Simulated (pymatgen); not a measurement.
# Powder pattern of Cu₃N

Cu₃N is cubic, space group Pm3̄m (No. 221). This is a computed pattern, not a measured one: kinematic X-ray intensities for Cu Kα radiation (1.5418 Å) from 5° to 80°, with B factors of 0.6 to 0.9 Å² and neutral spherical atoms. Lines under 0.5 % of the strongest are left out.

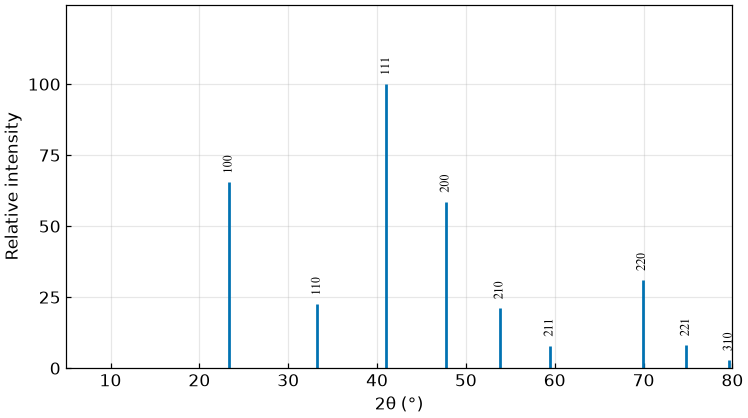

**Which spacing of lattice planes gives the strongest line?** d = λ / (2 sin θ) = 1.5418 / (2 × sin 20.530°) = 2.198 Å; the planes are (111).

**Where would the line at 69.89° stand with Co Kα radiation (1.79026 Å)?** The spacing stays at 1.346 Å, so sin θ = 1.79026 / (2 × 1.346) = 0.6650 and 2θ = 83.4°.

**The line at 69.89° is (220). How long is the edge of the cubic cell?** a = d√8 = 1.346 × 2.828 = 3.81 Å.

Cost of the run (pymatgen, X-ray powder pattern, Cu3N): 1.4 s of wall time on 1 thread of Arm Neoverse V2, shared host.
